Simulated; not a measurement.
# Preparing KAsF6 (R-3) as a host crystal

Aim: the runs on the perfect crystal KAsF6 (R-3) that a defect calculation needs first.

Program: an electronic-structure code. Level of theory: plane-wave PAW DFT, PBEsol; relaxation of the defect-free supercell from random displacements, a test of the host's stability. Results are calculated unless marked as measured.

## (1) The structure

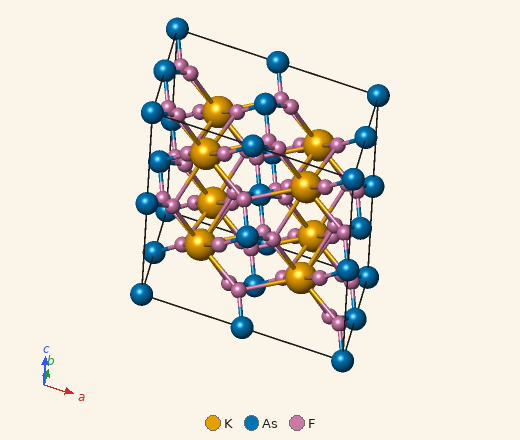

The starting structure, seen slightly off an axis (potassium orange, arsenic blue, fluorine pink). Bonds to atoms that aren't drawn are left out. Some periodic images of atoms are drawn too.

The cell holds 64 atoms: 8 K, 8 As and 48 F. Its edges and angles: a = 9.871 Å, b = 9.871 Å, c = 9.871 Å, α = 98.2°, β = 98.2°, γ = 98.2°.

## (2) Defect free supercell relaxed from displaced atoms

The input displaces the atoms at random before the relaxation, so that it can leave a symmetric saddle if there is one.

File pristine.rattled/input.yaml:

```yaml
crystal:
  lattice:
    - [7.4595464344, 4.3067711419, 4.8216464672]
    - [-7.4595464344, 4.3067711419, 4.8216464672]
    - [0.0, -8.6135422839, 4.8216464672]
  atoms:
    - { symbol: K, position: [0.25, 0.25, 0.25] }
    - { symbol: As, position: [0.0, 0.0, 0.0] }
    - { symbol: F, position: [0.1387941426, 0.4622065756, 0.1119757368] }
    - { symbol: F, position: [0.1119757368, 0.1387941426, 0.4622065756] }
    - { symbol: F, position: [0.0377934244, 0.3880242632, 0.3612058574] }
    - { symbol: F, position: [0.3880242632, 0.3612058574, 0.0377934244] }
    - { symbol: F, position: [0.3612058574, 0.0377934244, 0.3880242632] }
    - { symbol: F, position: [0.4622065756, 0.1119757368, 0.1387941426] }
    - { symbol: K, position: [0.25, 0.25, 0.75] }
    - { symbol: As, position: [0.0, 0.0, 0.5] }
    - { symbol: F, position: [0.1387941426, 0.4622065756, 0.6119757368] }
    - { symbol: F, position: [0.1119757368, 0.1387941426, 0.9622065756] }
    - { symbol: F, position: [0.0377934244, 0.3880242632, 0.8612058574] }
    - { symbol: F, position: [0.3880242632, 0.3612058574, 0.5377934244] }
    - { symbol: F, position: [0.3612058574, 0.0377934244, 0.8880242632] }
    - { symbol: F, position: [0.4622065756, 0.1119757368, 0.6387941426] }
    - { symbol: K, position: [0.25, 0.75, 0.25] }
    - { symbol: As, position: [0.0, 0.5, 0.0] }
    - { symbol: F, position: [0.1387941426, 0.9622065756, 0.1119757368] }
    - { symbol: F, position: [0.1119757368, 0.6387941426, 0.4622065756] }
    - { symbol: F, position: [0.0377934244, 0.8880242632, 0.3612058574] }
    - { symbol: F, position: [0.3880242632, 0.8612058574, 0.0377934244] }
    - { symbol: F, position: [0.3612058574, 0.5377934244, 0.3880242632] }
    - { symbol: F, position: [0.4622065756, 0.6119757368, 0.1387941426] }
    - { symbol: K, position: [0.25, 0.75, 0.75] }
    - { symbol: As, position: [0.0, 0.5, 0.5] }
    - { symbol: F, position: [0.1387941426, 0.9622065756, 0.6119757368] }
    - { symbol: F, position: [0.1119757368, 0.6387941426, 0.9622065756] }
    - { symbol: F, position: [0.0377934244, 0.8880242632, 0.8612058574] }
    - { symbol: F, position: [0.3880242632, 0.8612058574, 0.5377934244] }
    - { symbol: F, position: [0.3612058574, 0.5377934244, 0.8880242632] }
    - { symbol: F, position: [0.4622065756, 0.6119757368, 0.6387941426] }
    - { symbol: K, position: [0.75, 0.25, 0.25] }
    - { symbol: As, position: [0.5, 0.0, 0.0] }
    - { symbol: F, position: [0.6387941426, 0.4622065756, 0.1119757368] }
    - { symbol: F, position: [0.6119757368, 0.1387941426, 0.4622065756] }
    - { symbol: F, position: [0.5377934244, 0.3880242632, 0.3612058574] }
    - { symbol: F, position: [0.8880242632, 0.3612058574, 0.0377934244] }
    - { symbol: F, position: [0.8612058574, 0.0377934244, 0.3880242632] }
    - { symbol: F, position: [0.9622065756, 0.1119757368, 0.1387941426] }
    - { symbol: K, position: [0.75, 0.25, 0.75] }
    - { symbol: As, position: [0.5, 0.0, 0.5] }
    - { symbol: F, position: [0.6387941426, 0.4622065756, 0.6119757368] }
    - { symbol: F, position: [0.6119757368, 0.1387941426, 0.9622065756] }
    - { symbol: F, position: [0.5377934244, 0.3880242632, 0.8612058574] }
    - { symbol: F, position: [0.8880242632, 0.3612058574, 0.5377934244] }
    - { symbol: F, position: [0.8612058574, 0.0377934244, 0.8880242632] }
    - { symbol: F, position: [0.9622065756, 0.1119757368, 0.6387941426] }
    - { symbol: K, position: [0.75, 0.75, 0.25] }
    - { symbol: As, position: [0.5, 0.5, 0.0] }
    - { symbol: F, position: [0.6387941426, 0.9622065756, 0.1119757368] }
    - { symbol: F, position: [0.6119757368, 0.6387941426, 0.4622065756] }
    - { symbol: F, position: [0.5377934244, 0.8880242632, 0.3612058574] }
    - { symbol: F, position: [0.8880242632, 0.8612058574, 0.0377934244] }
    - { symbol: F, position: [0.8612058574, 0.5377934244, 0.3880242632] }
    - { symbol: F, position: [0.9622065756, 0.6119757368, 0.1387941426] }
    - { symbol: K, position: [0.75, 0.75, 0.75] }
    - { symbol: As, position: [0.5, 0.5, 0.5] }
    - { symbol: F, position: [0.6387941426, 0.9622065756, 0.6119757368] }
    - { symbol: F, position: [0.6119757368, 0.6387941426, 0.9622065756] }
    - { symbol: F, position: [0.5377934244, 0.8880242632, 0.8612058574] }
    - { symbol: F, position: [0.8880242632, 0.8612058574, 0.5377934244] }
    - { symbol: F, position: [0.8612058574, 0.5377934244, 0.8880242632] }
    - { symbol: F, position: [0.9622065756, 0.6119757368, 0.6387941426] }
basis:
  ecutwfc: 420
  xc_grid: 2
hamiltonian:
  xc: pbesol
kpoints:
  mp_grid: { grid: [1, 1, 1], shift: [0.25, 0.25, 0.25] }
scf:
  occupations: { method: fermi_dirac, width: 0.01 }
  max_iter: 80
output:
  forces: true
relax:
  f_tol: 0.01
  max_steps: 120
  random_displacement: { amplitude: 0.08, seed: 8896 }
checkpoint:
  write: "../pristine.rattled.run"
  compress: false
  write_wavefunctions: false
  write_every: 100000
```

Run with:

```bash
dft run input.yaml --threads 4 --pin off --max-ram 7536MiB --backend cpu --events-out ev --progress --plain --runs-dir out
```

Numbers of over 12 decimals in the logs are rounded to 6 here.

What it wrote:

```text
[... repeated set-up lines and file paths are left out, and long positions are rounded to six places ...]
Engine: dft, aarch64-unknown-linux-gnu
Pseudopotentials: kind: paw
Pseudopotential: K, paw, valence charge 9, recommended cutoff 420 eV (normal), K.paw
Pseudopotential: As, paw, valence charge 15, recommended cutoff 420 eV (normal), As.paw
Pseudopotential: F, paw, valence charge 7, recommended cutoff 420 eV (normal), F.paw
Functional definition: PBEsol
  exchange = pbesol_x
  correlation = pbesol_c
Crystal: 64 atoms, lattice volume = 929.417 Å³
Basis set: ecut = 420 eV, 18215 PW (Γ), exchange–correlation on 144×144×144 points (8 copies of the dense FFT grid, shifted against one another)
Bands: 328, of which v1, the nominal top of the filled ones, is band 264 counted from 1 (263 counted from 0)
Symmetry: 1 space group operations
k-points: 1
Non-local potential: K, projectors of the file, l = 0: 3, l = 1: 2, l = 2: 2
Non-local potential: As, projectors of the file, l = 0: 2, l = 1: 2, l = 2: 3, l = 3: 1
Non-local potential: F, projectors of the file, l = 0: 2, l = 1: 2, l = 2: 1
PAW form: soft (Blöchl's): semilocal exchange-correlation on the pseudo side does not see the compensation charge
PAW frozen core: K, regenerated for the run's functional, and the local potential with it (the file was generated under x = pbe(κ = 0.804, μ = 0.219515), c = pbe(β = 0.066725))
PAW frozen core: As, regenerated for the run's functional, and the local potential with it (the file was generated under x = pbe(κ = 0.804, μ = 0.219515), c = pbe(β = 0.066725))
PAW frozen core: F, regenerated for the run's functional, and the local potential with it (the file was generated under x = pbe(κ = 0.804, μ = 0.219515), c = pbe(β = 0.066725))
PAW one-centre angular grid: K, 110 points (default); XC on 64 Gauss nodes
PAW one-centre angular grid: As, 590 points (default); XC on 64 Gauss nodes
PAW one-centre angular grid: F, 110 points (default); XC on 64 Gauss nodes
Initial density: superposition of atomic densities (neutral atoms: chi_scale 0, normalization atom), corrected by the library's trained network
Initial wavefunctions: pseudopotential atomic-orbital guess
Functional: x = pbesol(κ = 0.804, μ = 0.123457), c = pbesol(β = 0.046)
SCF iter   1: F=—  HF=-89074.394229 eV  |F-HF|=—  |Δ(HF+E_count)|=         —  Δρ=1.19e-2  dr2=8.02e-1  ethr=1.77e-3  ⟨swp⟩=5.0  Hψ=1296  notcnv=0  defer=52
preconditioner: auto → Resta (q_TF=auto, 2.483 Å⁻¹)  ε∞=2.9  [insulator: Δε(μ)=4.869 eV  Ē_g=18.570 eV  σ=0.010 eV  W_gap=1.00  n_scr=230 (ndim 8)  ℏωp=25.8 eV  f_vac=0.212  D(μ)=0.00/eV (n_scr^D=0)  ε∞_Penn≈2.9]
SCF iter   2: F=—  HF=-89074.147949 eV  |F-HF|=—  |Δ(HF+E_count)|=   2.46e-1  Δρ=1.60e-3  dr2=8.31e-3  ethr=1.52e-4  ⟨swp⟩=2.0  Hψ=570  notcnv=0  defer=56
SCF iter   3: F=—  HF=-89074.147541 eV  |F-HF|=—  |Δ(HF+E_count)|=   4.07e-4  Δρ=6.63e-4  dr2=2.30e-3  ethr=1.57e-6  ⟨swp⟩=2.0  Hψ=544  notcnv=0  defer=56
SCF iter   4: F=—  HF=-89074.149381 eV  |F-HF|=—  |Δ(HF+E_count)|=   1.84e-3  Δρ=2.71e-4  dr2=4.29e-4  ethr=4.36e-7  ⟨swp⟩=2.0  Hψ=394  notcnv=0  defer=56
SCF iter   5: F=—  HF=-89074.149537 eV  |F-HF|=—  |Δ(HF+E_count)|=   1.56e-4  Δρ=8.40e-5  dr2=5.20e-5  ethr=8.12e-8  ⟨swp⟩=2.0  Hψ=536  notcnv=0  defer=56
SCF iter   6: F=—  HF=-89074.149545 eV  |F-HF|=—  |Δ(HF+E_count)|=   8.14e-6  Δρ=2.77e-5  dr2=7.36e-6  ethr=9.85e-9  ⟨swp⟩=2.0  Hψ=479  notcnv=0  defer=56
SCF iter   7: F=-89074.149551 eV  HF=-89074.149551 eV  |F-HF|=9.32e-8  |Δ(HF+E_count)|=   5.89e-6  Δρ=1.18e-5  dr2=1.08e-6  ethr=4.73e-10  ⟨swp⟩=4.0  Hψ=879  notcnv=0
SCF 1 converged in 7 iterations: F = -89074.149551 eV  dr2 = 1.08e-6
  greatest PAW one-centre occupation: 1.000 electrons in one spin orbital (limit 2), on the As atom at site 1 (counted from 0), in its partial waves of l = 2
relax step   1: F+E_penalty+E_count = -89074.14955061 eV  Δ(F+E_penalty+E_count) = +0.000e0 eV  max|allowed force component| = 4.768e0 eV/Å  Δτ_max = 0.0000 Å  (7 SCF iters, dr2 threshold 2.50e-6 eV, accepted)
[...]
relax step   2: F+E_penalty+E_count = -89075.95386363 eV  Δ(F+E_penalty+E_count) = -1.804e0 eV  max|allowed force component| = 2.804e0 eV/Å  Δτ_max = 0.1898 Å  (7 SCF iters, dr2 threshold 1.00e-4 eV, accepted)
relax step   3: F+E_penalty+E_count = -89076.75858101 eV  Δ(F+E_penalty+E_count) = -8.047e-1 eV  max|allowed force component| = 5.123e-2 eV/Å  Δτ_max = 0.1195 Å  (7 SCF iters, dr2 threshold 1.00e-4 eV, accepted)
relax step   4: F+E_penalty+E_count = -89076.75858478 eV  Δ(F+E_penalty+E_count) = -3.764e-6 eV  max|allowed force component| = 5.042e-2 eV/Å  Δτ_max = 0.0000 Å  (4 SCF iters, accepted)
relax step   5: F+E_penalty+E_count = -89076.76693611 eV  Δ(F+E_penalty+E_count) = -8.351e-3 eV  max|allowed force component| = 4.182e-3 eV/Å  Δτ_max = 0.0463 Å  (8 SCF iters, dr2 threshold 1.59e-7 eV, accepted)
relax step   6: F+E_penalty+E_count = -89076.76693612 eV  Δ(F+E_penalty+E_count) = -9.270e-9 eV  max|allowed force component| = 4.160e-3 eV/Å  Δτ_max = 0.0000 Å  (3 SCF iters, accepted)
relax step   7: F+E_penalty+E_count = -89076.76764920 eV  Δ(F+E_penalty+E_count) = -7.131e-4 eV  max|allowed force component| = 1.136e-2 eV/Å  Δτ_max = 0.0205 Å  (7 SCF iters, accepted)
relax step   8: F+E_penalty+E_count = -89076.76769943 eV  Δ(F+E_penalty+E_count) = -5.023e-5 eV  max|allowed force component| = 1.029e-2 eV/Å  Δτ_max = 0.0065 Å  (7 SCF iters, dr2 threshold 1.28e-7 eV, accepted)
[...]
relax step   9: F+E_penalty+E_count = -89076.76780949 eV  Δ(F+E_penalty+E_count) = -1.101e-4 eV  max|allowed force component| = 3.774e-4 eV/Å  Δτ_max = 0.0035 Å  (6 SCF iters, accepted)
SCF converged after 6 iterations
Free energy (F): -89076.767809 eV
Harris-Foulkes:  -89076.767810 eV  (|F-HF|=5.66e-8)
Internal energy: -89076.767809 eV  (E = F + TS)
E sigma→0 (E₀):  -89076.767809 eV
Fermi energy:    3.334710 eV
--- Per-component energies (eV) ---
  E_band       = -5995.904066
  E_kinetic    = 12746.235096
  E_local      = -59179.936724  (includes V_loc(G=0)·N_el)
  E_nonlocal   = -1628.778773
  E_hartree    = 25257.391453
  E_xc         = -5441.749877
  E_vxc        = -6775.456075  (∫ρ·V_xc dr)
  E_paw        = -29811.542797  (= ΣΔE_a)
  E_vpaw       = -1672.851176  (= ΣTr[D̂ρ^β])
  E_aug_tail   = 0.097588  (compensation charges beyond the density's cutoff)
  E_ewald      = -31029.115532
  E_core_change = 10.631757  (= ΣΔE_core)
  E_smearing   = -0.000000  (= −TS)
  E_closure    = -0.000000  (closes the sum)
  Σ components = -89076.767809   (vs F -89076.767809, Δ=0.00e0)
--- Forces (eV/Å), atoms counted from 1 ---
  atom   1  K      0.00002052     0.00002909     0.00002618
  atom   2  As     0.00027702    -0.00005789     0.00008724
  atom   3  F      0.00018082    -0.00020871    -0.00003343
  atom   4  F     -0.00010813    -0.00006884    -0.00000614
  atom   5  F     -0.00008675    -0.00004648     0.00003840
  atom   6  F      0.00008482     0.00003794    -0.00010345
  atom   7  F     -0.00005231    -0.00005724     0.00010803
  atom   8  F      0.00011295     0.00000225    -0.00012234
  atom   9  K      0.00023790    -0.00006240     0.00036472
  atom  10  As    -0.00000638    -0.00010185     0.00004426
  atom  11  F     -0.00003083     0.00005666     0.00002876
  atom  12  F      0.00013193    -0.00012586    -0.00005175
  atom  13  F     -0.00007306    -0.00005757     0.00001580
  atom  14  F     -0.00014208     0.00004695    -0.00004122
  atom  15  F      0.00010790    -0.00000598    -0.00011884
  atom  16  F     -0.00010129    -0.00004344     0.00003036
  atom  17  K     -0.00003611     0.00027912     0.00012805
  atom  18  As     0.00027236     0.00009155    -0.00004924
  atom  19  F      0.00015229    -0.00015251     0.00004228
  atom  20  F     -0.00021428    -0.00009394     0.00000436
  atom  21  F      0.00001355    -0.00009762     0.00008315
  atom  22  F      0.00020211     0.00000599    -0.00012200
  atom  23  F     -0.00027488    -0.00003392    -0.00000608
  atom  24  F      0.00001684    -0.00006676    -0.00002399
[...]
atom  57  K     -0.00018448    -0.00025393    -0.00004450
  atom  58  As    -0.00020261     0.00003901    -0.00000881
  atom  59  F     -0.00011790     0.00022127    -0.00011822
  atom  60  F     -0.00012058     0.00010312     0.00003922
  atom  61  F      0.00007609     0.00024294     0.00005116
  atom  62  F     -0.00000923     0.00002204     0.00016507
  atom  63  F     -0.00008195    -0.00013155    -0.00004919
  atom  64  F     -0.00005314    -0.00001360     0.00004169
  max |Σ_I F_I| component: 3.33e-5 eV/Å
--- Relaxed structure (9 steps of the walk, 9 accepted, 0 SCFs on fresh bases) ---
  F+E_penalty+E_count = -89076.76780949 eV   max|allowed force component| = 3.774e-4 eV/Å
  atoms:
    - { symbol: K, position: [0.250144, 0.251000, 0.249623] }
    - { symbol: As, position: [4.020011286541016e-6, 0.001193, -0.000453] }
    - { symbol: F, position: [0.138909, 0.463441, 0.111502] }
    - { symbol: F, position: [0.112123, 0.139779, 0.461794] }
    - { symbol: F, position: [0.038036, 0.389009, 0.360717] }
    - { symbol: F, position: [0.388126, 0.362242, 0.037500] }
    - { symbol: F, position: [0.361361, 0.038596, 0.387776] }
    - { symbol: F, position: [0.462259, 0.113027, 0.138563] }
    - { symbol: K, position: [0.250104, 0.251007, 0.749609] }
    - { symbol: As, position: [0.000162, 0.000959, 0.499554] }
    - { symbol: F, position: [0.139060, 0.463174, 0.611490] }
    - { symbol: F, position: [0.111963, 0.140005, 0.961770] }
    - { symbol: F, position: [0.037878, 0.389229, 0.860732] }
    - { symbol: F, position: [0.388292, 0.362013, 0.537452] }
    - { symbol: F, position: [0.361201, 0.038841, 0.887800] }
    - { symbol: F, position: [0.462379, 0.112811, 0.638551] }
    - { symbol: K, position: [0.250127, 0.750988, 0.249665] }
    - { symbol: As, position: [8.995135225012274e-5, 0.501189, -0.000464] }
    - { symbol: F, position: [0.138813, 0.963401, 0.111490] }
    - { symbol: F, position: [0.112201, 0.639771, 0.461766] }
    - { symbol: F, position: [0.037937, 0.889022, 0.360724] }
    - { symbol: F, position: [0.388041, 0.862260, 0.037551] }
    - { symbol: F, position: [0.361457, 0.538619, 0.387731] }
    - { symbol: F, position: [0.462339, 0.613015, 0.138496] }
    - { symbol: K, position: [0.250115, 0.751006, 0.749639] }
    - { symbol: As, position: [0.000245, 0.500950, 0.499535] }
    - { symbol: F, position: [0.138970, 0.963161, 0.611498] }
    - { symbol: F, position: [0.112031, 0.640008, 0.961745] }
    - { symbol: F, position: [0.037756, 0.889238, 0.860718] }
    - { symbol: F, position: [0.388236, 0.862034, 0.537544] }
    - { symbol: F, position: [0.361278, 0.538807, 0.887735] }
    - { symbol: F, position: [0.462471, 0.612777, 0.638513] }
    - { symbol: K, position: [0.750158, 0.251009, 0.249627] }
    - { symbol: As, position: [0.500011, 0.001049, -0.000251] }
[...]
- { symbol: K, position: [0.750148, 0.251019, 0.749635] }
    - { symbol: As, position: [0.500177, 0.000854, 0.499754] }
[...]
- { symbol: K, position: [0.750125, 0.751032, 0.249619] }
    - { symbol: As, position: [0.500092, 0.501028, -0.000310] }
[...]
- { symbol: F, position: [0.861433, 0.538723, 0.387576] }
    - { symbol: F, position: [0.962302, 0.613155, 0.138337] }
    - { symbol: K, position: [0.750144, 0.751013, 0.749604] }
    - { symbol: As, position: [0.500255, 0.500834, 0.499698] }
    - { symbol: F, position: [0.638994, 0.963099, 0.611729] }
    - { symbol: F, position: [0.612057, 0.639819, 0.961888] }
    - { symbol: F, position: [0.537758, 0.889063, 0.860944] }
    - { symbol: F, position: [0.888201, 0.862133, 0.537305] }
    - { symbol: F, position: [0.861274, 0.538949, 0.887570] }
    - { symbol: F, position: [0.962461, 0.612899, 0.638348] }
```

Run time: 4.2 min. Hardware: 4 threads of Arm Neoverse N1, shared host; peak memory 1.8 GiB; 13 min of CPU time.

Relaxation path:

```csv
step,energy less that of the first step (eV),largest force component (eV/Å)
1,0.0000,4.7684
2,-1.8043,2.8039
3,-2.6090,0.0512
4,-2.6090,0.0504
5,-2.6174,0.0042
6,-2.6174,0.0042
7,-2.6181,0.0114
8,-2.6181,0.0103
9,-2.6183,0.0004
```

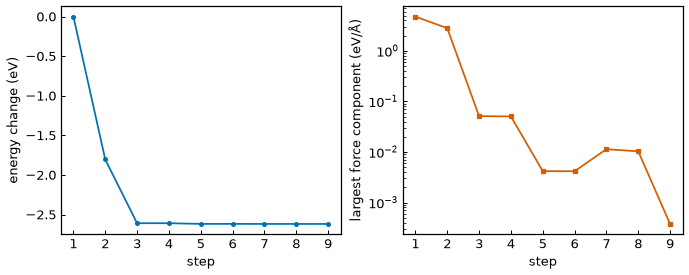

Energy and largest force along the relaxation.

The relaxation ends 41 meV an atom lower than the displaced start, with a largest force component of 3.8e-4 eV/Å.

## (3) Results

```json
{
  "symmetric supercell less the displaced and relaxed one": "0.000 eV"
}
```

**Reading.** The energy fell by 2.618 eV from the randomly displaced start; the atoms end within 0.005 Å of the sites as typed, once the mean shift is taken out. The displaced cell ends within 0.01 eV of the symmetric one, so no lower structure shows in this supercell. All at zero temperature.

[Logs are printed without paths, hosts, clocks, repeated set-up lines and the standing remarks that a program may print on its own settings, such as how far it seeks lower states.]

[Hosts, paths, dates, database ids (printed as entryN), source tags and the programs' standing remarks are cut or masked in the printed files.]

[Runs of the host that timed out are not shown.]

[For some hosts the program warned that the k-mesh of the response run may be too coarse for force constants and the static dielectric constant; such warnings are not always shown.]
